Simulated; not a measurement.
# Bands of Al₂Pt along high-symmetry lines

Al₂Pt in the cubic space group Fm3̄m, with a = 5.910 Å. The plot shows bands taken from a PBEsol calculation with spin–orbit coupling by the program (a plane-wave cutoff of 420 eV and 12 × 12 × 12 k-points). Zero is the Fermi level.

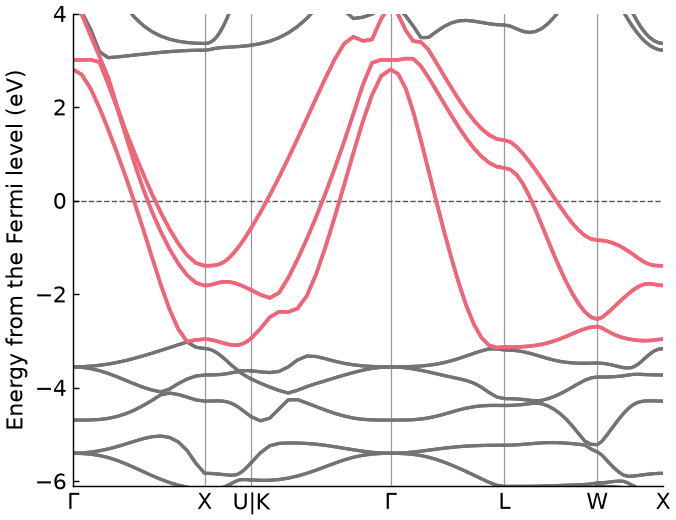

Three bands cross the Fermi level on these lines, each for both spins, so there is no gap. The lowest of them runs from −3.14 eV between L and Γ (about 7 % of the way from L) to 2.81 eV at Γ. Another, higher up, runs from −2.54 eV at W to 3.04 eV between Γ and L (about 13 % of the way from Γ).

Measured cost: 2 min on 2 threads of AMD EPYC 7R43 (Zen 3), shared host (SCF, bands and DOS, PBEsol, spin-orbit, Al2Pt, 3 atoms, k-mesh 12×12×12, cutoff 420 eV, dense mesh 18×18×18).
